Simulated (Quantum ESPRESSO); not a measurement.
System: KBr, space group Fm-3m.

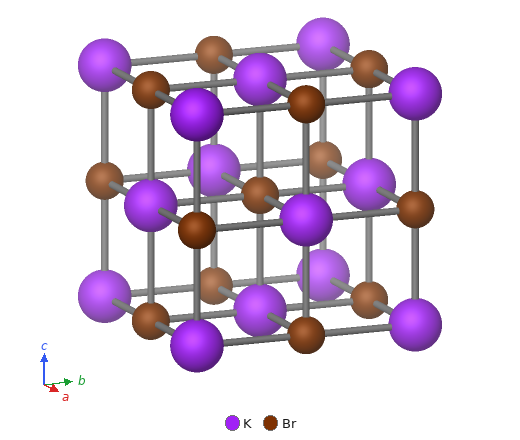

The structure (potassium purple, bromine brown). Some periodic images of atoms are drawn too.

The structure is cubic, space group Fm-3m (No. 225). Conventional cell: a = 6.617 Å, b = 6.617 Å, c = 6.617 Å, α = 90.00°, β = 90.00°, γ = 90.00°. Nearest to K lie 6 Br at 3.31 Å. Nearest to Br lie 6 K at 3.31 Å. Farther neighbours and most contacts between anions are not listed.

```
CELL_PARAMETERS angstrom
0.00000 3.30828 3.30828
3.30828 0.00000 3.30828
3.30828 3.30828 0.00000
ATOMIC_POSITIONS crystal
K 0.00000 0.00000 0.00000
Br 0.50000 0.50000 0.50000
```

Level of theory: DFT PBE, scalar-relativistic, plane waves, GBRV ultrasoft pseudopotentials, in Quantum ESPRESSO 7.5. Settings: cutoff 40 Ry, 8×8×8 k-mesh, fixed occupations, response threshold 1.00e-18, field response on, q point (0, 0, 0).

Question: Give the Born charge (rows field, columns displacement), before the sum rule at this level of theory.

Neutrality makes the Born charges add up to zero, which they do to 0.01 e. The most electronegative element, Br, alone carries negative charge. Mean Born charge (rows field, columns displacement), before the sum rule: K1 1.12, Br2 -1.13 e.

Born charge (rows field, columns displacement), before the sum rule (e), principal values of the symmetric part by kind of site:

| atom | atoms with these values | low | middle | high | mean |
| --- | --- | --- | --- | --- | --- |
| K1 | 1 | 1.12 | 1.12 | 1.12 | 1.12 |
| Br2 | 1 | -1.13 | -1.13 | -1.13 | -1.13 |

In full for K1:

```
1.12 0.00 0.00
0.00 1.12 0.00
0.00 0.00 1.12
```

Measured cost of this study's runs, whether or not they are used above (PBE, KBr, 2 atoms, cutoff 40 Ry), all on 8 MPI ranks of Arm Neoverse V2, shared host:

| program | run | k-mesh | wall time |
| --- | --- | --- | --- |
| Quantum ESPRESSO's pw.x | SCF | 6×6×6 | 3 s |
| Quantum ESPRESSO's pw.x | cell relaxation | 6×6×6 | 18 s |
| Quantum ESPRESSO's pw.x | SCF | 8×8×8 | 4.3 s |
| Quantum ESPRESSO's ph.x | phonons by linear response | 8×8×8 | 59 s |

Each time is that of one step. Some steps read the files of earlier runs, which need not all be listed here.

[Logs are printed without paths, hosts, clocks, repeated set-up lines and the standing remarks that a program may print on its own settings, such as how far it seeks lower states.]

[Hosts, paths, dates, database ids (printed as entryN), source tags and the programs' standing remarks are cut or masked in the printed files.]

[A step with changed settings may run another functional than the one named; its input shows which.]
